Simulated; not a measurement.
# CaF₂: density of states around the gap, and what it means for S

Fluorite (CaF₂), cubic, space group Fm3̄m (No. 225), a = 5.462 Å. Bands from Quantum ESPRESSO (LDA, 18 × 18 × 18 k-points) were interpolated to a fine mesh. The curves assume rigid bands and one relaxation time τ for all carriers.

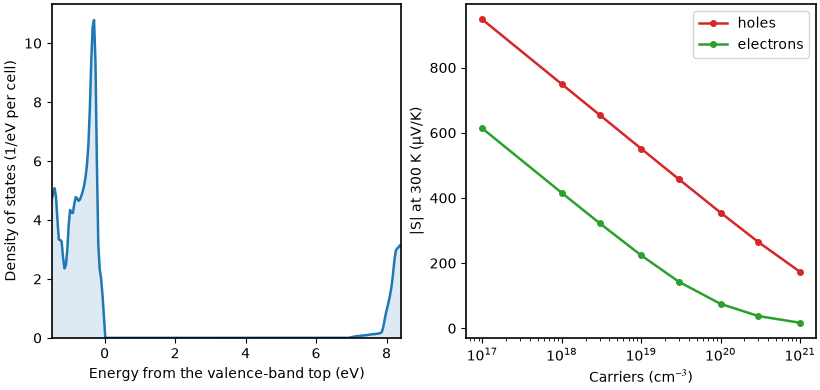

The computed gap is 6.95 eV; gaps from LDA are as a rule too small. Within 0.3 eV of the edges of the gap the cell has 1.2 states below and 0.013 above, both spins counted. Where an edge holds more states, the same number of carriers leaves the Fermi level further out of the band, so |S| is larger for holes: 355 against 75 µV/K for electrons at 10²⁰ cm⁻³. A crystal with so wide a gap can hardly be doped like this; the curves show what its bands alone would give.

Wall times in the study that this comes from, which may hold more runs than are used here (Quantum ESPRESSO's pw.x, LDA, CaF2, 3 atoms, cutoff 84 Ry), all on 8 MPI ranks of Intel Xeon 6975P-C (Granite Rapids), shared host:

| run | k-mesh | dense mesh | wall time |
| --- | --- | --- | --- |
| SCF | 6×6×6 | – | 2.3 s |
| SCF | 8×8×8 | – | 4.3 s |
| states at fixed density | 18×18×18 | 18×18×18 | 11 s |
| bands at fixed density | – | – | 9.7 s |

Each time is that of one step. Some steps read the files of earlier runs, which need not all be listed here.

[This study's Quantum ESPRESSO runs used version 7.5.]
